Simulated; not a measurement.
# Energy along a hop: Cd_i in CdP₂

A Cd interstitial in CdP₂ (Pna2₁), in a supercell of 48 atoms with charge +2. A path for a Cd atom between two relaxed sites was found by the nudged elastic band method with five images, the highest of which climbs to the saddle (PBEsol). Points are images; the line only guides the eye.

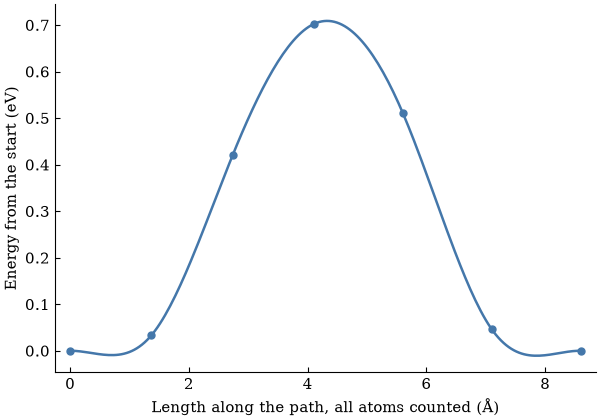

The barrier is 0.70 eV, the same both ways to within 0.01 eV. At the highest image the moving Cd atom is 2.47 Å from its nearest neighbour, a P atom, against 2.61 Å at the start. With an assumed attempt frequency of 10¹³ per second, that means about 3.8 × 10⁸ hops per second at 800 K. No image-charge correction is applied; it largely cancels along a path at fixed charge. The host's structure is taken as given; whether CdP₂ has it at room conditions isn't tested.

Unless a measurement is named, the values are calculated.

Run time: 8.7 min on 4 threads of AMD EPYC 9R45 (Zen 5), shared host (nudged elastic band, PBEsol, Cd17P32, 49 atoms, charge +2, k-mesh 1×1×1, cutoff 420 eV).
